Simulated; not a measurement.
Single-point calculation of NaF

The run: single-point calculation of NaF (Fm-3m, 2 atoms in the cell). Method and program: DFT, PBE, plane waves, PAW, no spin polarisation.

The structure derives from an entry of the Crystallography Open Database. The geometry comes from this level: r2SCAN. Figures and captions count atoms from 1; the log counts them from 0 in places.

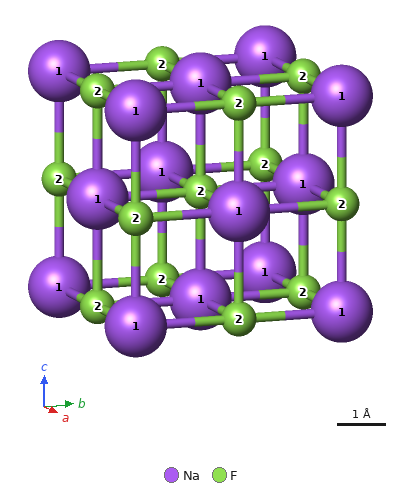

*The input geometry (ball-and-stick view of the cell 4 times as large as that of the calculation, set on its symmetry axes, seen slightly off an axis; atoms are numbered from 1 in the order of the input).*

The input
```yaml
crystal:
  lattice:
    - [0.0, 2.2972417837, 2.2972417837]
    - [2.2972417837, 0.0, 2.2972417837]
    - [2.2972417837, 2.2972417837, 0.0]
  atoms:
    - { symbol: Na, position: [0.0, 0.0, 0.0] }
    - { symbol: F, position: [0.5, 0.5, 0.5] }
kpoints:
  mp_grid: { grid: [4, 4, 4] }
  band_path:
    path:
      - [0.0, 0.0, 0.0]
      - [0.5, 0.0, 0.5]
      - [0.625, 0.25, 0.625]
      - [0.375, 0.375, 0.75]
      - [0.5, 0.5, 0.5]
      - [0.5, 0.25, 0.75]
    npoints: 1
hamiltonian:
  xc: pbe
scf:
  occupations: { method: fermi_dirac, width: 0.02 }
  n_extra_bands: 4
output:
  forces: true
  stress: true
  eigenvalues: true
basis:
  ecutwfc: 260
```

Command:
```bash
dft run input.yaml --threads 2 --pin off --max-ram 3686MiB --backend cpu --events-out ev --progress --plain --runs-dir out
```

What the program printed
```
Warning: basis.ecutwfc = 260 eV is below the records' recommended 420 eV, and the density's cutoff is lower with it unless basis.ecutrho_ratio is high enough to keep the records' density cutoff: compare with a run at a higher cutoff
scf.n_extra_bands = 4 over 8 filled bands (N_el = 16.0): the run solves 12 bands
Engine: dft, x86_64-unknown-linux-gnu
Pseudopotentials: kind: paw
Pseudopotential: Na, paw, valence charge 9, recommended cutoff 420 eV (normal), Na.paw
Pseudopotential: F, paw, valence charge 7, recommended cutoff 420 eV (normal), F.paw
Functional definition: PBE
  parameter kappa = 0.804
  parameter beta = 0.06672455060314922
  exchange = pbe_x(kappa = kappa, mu = beta*pi^2/3)
  correlation = pbe_c(beta = beta)
Crystal: 2 atoms, lattice volume = 24.247 Å³
Basis set: ecut = 260 eV, 259 PW (Γ), exchange–correlation on 36×36×36 points (8 copies of the dense FFT grid, shifted against one another)
Bands: 12, of which v1, the nominal top of the filled ones, is band 8 counted from 1 (7 counted from 0)
Symmetry: 48 space group operations
Space group: Fm-3m (ITA 225), of the structure as read, at distance tolerance 2.9e-5 Å
k-points: 8 of 64
Non-local potential: Na, projectors of the file, l = 0: 3, l = 1: 2, l = 2: 1
Non-local potential: F, projectors of the file, l = 0: 2, l = 1: 2, l = 2: 1
PAW form: soft (Blöchl's): semilocal exchange-correlation on the pseudo side does not see the compensation charge
PAW one-centre angular grid: Na, 110 points (default); XC on 64 Gauss nodes
PAW one-centre angular grid: F, 110 points (default); XC on 64 Gauss nodes
Initial density: superposition of atomic densities (neutral atoms: chi_scale 0, normalization atom), corrected by the library's trained network
Initial wavefunctions: pseudopotential atomic-orbital guess
Functional: x = pbe(κ = 0.804, μ = 0.2195149727645171), c = pbe(β = 0.06672455060314922)
SCF iter   1: F=—  HF=-2294.904807 eV  |F-HF|=—  |Δ(HF+E_count)|=         —  Δρ=6.47e-2  dr2=2.74e-1  ethr=1.77e-3  ⟨swp⟩=6.0  Hψ=506  notcnv=0
preconditioner: auto → none  [insulator: Δε(μ)=6.224 eV  Ē_g=26.613 eV  σ=0.020 eV  W_gap=1.00  n_scr=8 (ndim 8)  ℏωp=28.2 eV  f_vac=0.093  D(μ)=0.00/eV (n_scr^D=0)  ε∞_Penn≈2.1]
SCF iter   2: F=—  HF=-2294.835073 eV  |F-HF|=—  |Δ(HF+E_count)|=   6.97e-2  Δρ=2.14e-2  dr2=6.56e-2  ethr=1.72e-3  ⟨swp⟩=2.0  Hψ=240  notcnv=0
SCF iter   3: F=—  HF=-2294.824336 eV  |F-HF|=—  |Δ(HF+E_count)|=   1.07e-2  Δρ=1.21e-2  dr2=5.93e-3  ethr=4.10e-4  ⟨swp⟩=2.1  Hψ=151  notcnv=0
SCF iter   4: F=—  HF=-2294.825857 eV  |F-HF|=—  |Δ(HF+E_count)|=   1.52e-3  Δρ=2.13e-3  dr2=1.83e-4  ethr=3.71e-5  ⟨swp⟩=2.0  Hψ=152  notcnv=0
SCF iter   5: F=—  HF=-2294.825970 eV  |F-HF|=—  |Δ(HF+E_count)|=   1.13e-4  Δρ=2.58e-4  dr2=3.95e-6  ethr=1.14e-6  ⟨swp⟩=2.2  Hψ=164  notcnv=0
SCF iter   6: F=—  HF=-2294.825493 eV  |F-HF|=—  |Δ(HF+E_count)|=   4.77e-4  Δρ=4.05e-5  dr2=1.85e-7  ethr=2.47e-8  ⟨swp⟩=2.0  Hψ=160  notcnv=0
SCF iter   7: F=-2294.825493 eV  HF=-2294.825493 eV  |F-HF|=4.91e-10  |Δ(HF+E_count)|=   1.29e-8  Δρ=1.83e-6  dr2=2.18e-10  ethr=6.25e-10  ⟨swp⟩=4.5  Hψ=391  notcnv=0
SCF 1 converged in 7 iterations: F = -2294.825493 eV  dr2 = 2.18e-10
  greatest PAW one-centre occupation: 1.014 electrons in one spin orbital (limit 2), on the Na atom at site 0 (counted from 0), in its partial waves of l = 1
NSCF: frozen V_eff on 6 k-points
SCF converged after 7 iterations
Free energy (F): -2294.825493 eV
Harris-Foulkes:  -2294.825493 eV  (|F-HF|=4.91e-10)
Internal energy: -2294.825493 eV  (E = F + TS)
E sigma→0 (E₀):  -2294.825493 eV
Fermi energy:    4.327972 eV
--- Per-component energies (eV) ---
  E_band       = -232.884997
  E_kinetic    = 343.942628
  E_local      = -1672.099053  (includes V_loc(G=0)·N_el)
  E_nonlocal   = 176.313829
  E_hartree    = 590.757144
  E_xc         = -123.951452
  E_vxc        = -159.046280  (∫ρ·V_xc dr)
  E_paw        = -460.612588  (= ΣΔE_a)
  E_vpaw       = -103.518253  (= ΣTr[D̂ρ^β])
  E_aug_tail   = 0.007907  (compensation charges beyond the density's cutoff)
  E_ewald      = -1149.183908
  E_smearing   = -0.000000  (= −TS)
  E_closure    = 0.000000  (closes the sum)
  Σ components = -2294.825493   (vs F -2294.825493, Δ=0.00e0)
--- Forces (eV/Å), atoms counted from 1 ---
  atom   1  Na    -0.00000000     0.00000000    -0.00000000
  atom   2  F      0.00000000    -0.00000000     0.00000000
  max |Σ_I F_I| component: 1.35e-29 eV/Å
--- Stress (GPa, compression-positive) ---
        5.313859       0.000000      -0.000000
       -0.000000       5.313859       0.000000
       -0.000000       0.000000       5.313859
  P = ⅓ Tr σ = 5.3139 GPa (53.139 kbar)
--- Band table (eV; the first three rows and the last of 8) ---
  k-point 0: bands = ["-46.0253", "-18.4219", "-17.8882", "-17.8882", "-17.8882", "0.9576", "0.9576", "0.9576", "7.6072", "20.4239", "20.4239", "20.4239"]
  k-point 1: bands = ["-46.0147", "-18.7258", "-17.8671", "-17.8671", "-17.4631", "0.2302", "0.9895", "0.9895", "9.5278", "16.6061", "21.2336", "21.2336"]
  k-point 2: bands = ["-46.0076", "-18.9227", "-17.8661", "-17.8661", "-17.2136", "-0.5170", "0.9066", "0.9066", "12.1513", "13.9176", "21.6480", "21.6480"]
  k-point 7: bands = ["-46.0028", "-18.5164", "-17.9564", "-17.9564", "-17.5134", "0.3216", "0.3216", "0.5294", "14.6726", "14.6726", "16.7341", "18.3480"]
```

File bands.tsv
```
# k_distance	band_0	band_1	band_2	band_3	band_4	band_5	band_6	band_7	band_8	band_9	band_10	band_11
# fermi_ev = 4.327972
# lock_threshold_ev = 1e-6
# [0, 0, 0] at k_distance = 0.000000
# [0.5, 0, 0.5] at k_distance = 1.367550
# [0.625, 0.25, 0.625] at k_distance = 1.851052
# [0.375, 0.375, 0.75] at k_distance = 2.688502
# [0.5, 0.5, 0.5] at k_distance = 3.525951
# [0.5, 0.25, 0.75] at k_distance = 4.492955
# levels_relative_to = fermi_ev
# free_energy_ev = -2294.825493
# largest_residual_norms_ev = 1.793e-4 2.600e-4 2.165e-4 2.864e-4 3.331e-4 1.425e-4 1.127e-4 5.031e-4 7.114e-4 5.995e-4 5.276e-4 1.373e-3
0.000000	-50.353278	-22.749833	-22.216154	-22.216154	-22.216154	-3.370408	-3.370408	-3.370408	3.279194	16.095960	16.095960	16.095960
1.367550	-50.331052	-22.475785	-22.341915	-22.237779	-22.237779	-4.456024	-3.545006	-3.545006	10.270134	10.361221	10.738007	17.040572
1.851052	-50.331391	-22.864193	-22.310011	-22.228250	-21.855968	-4.216193	-3.995230	-3.563050	9.928631	10.356017	11.884962	16.543546
2.688502	-50.331391	-22.864193	-22.310011	-22.228250	-21.855968	-4.216193	-3.995230	-3.563050	9.928631	10.356017	11.884962	16.543546
3.525951	-50.335566	-23.250644	-22.194101	-22.194101	-21.541594	-4.844934	-3.421328	-3.421328	7.823290	9.589586	17.320056	17.320056
4.492955	-50.330747	-22.844356	-22.284333	-22.284333	-21.841347	-4.006388	-4.006388	-3.798559	10.344642	10.344642	12.406094	14.020035
```

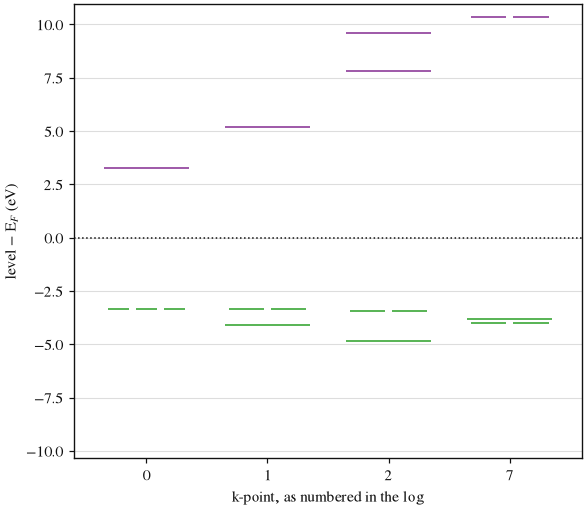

*Kohn–Sham levels near the Fermi level (dotted) at the few k-points that the log prints; levels within 0.02 eV of each other stand side by side.*

Among these points the highest filled and lowest empty levels are 6.62 eV apart, which is the gap on the mesh.

Results in brief

| quantity | value |
| --- | --- |
| outcome | converged |
| space group (tolerance 0.01 Å) | Fm-3m (225) |
| electrons treated | 16 |
| free energy | −2294.8255 eV |
| Fermi energy | 4.328 eV |
| gap on the k-point mesh | 6.62 eV |
| pressure | 5.31 GPa |
| largest force (length of the vector) | under 0.001 eV/Å |
| hardware | 2 threads of Intel Xeon @ 2.50GHz (Skylake/Cascade Lake), 189 GiB of memory available, shared host |
| wall time | 0.85 s (CPU time 1.1 s) |
| peak memory | 0.26 GiB |

Notes

The program warns: the cutoff is below the recommended one.
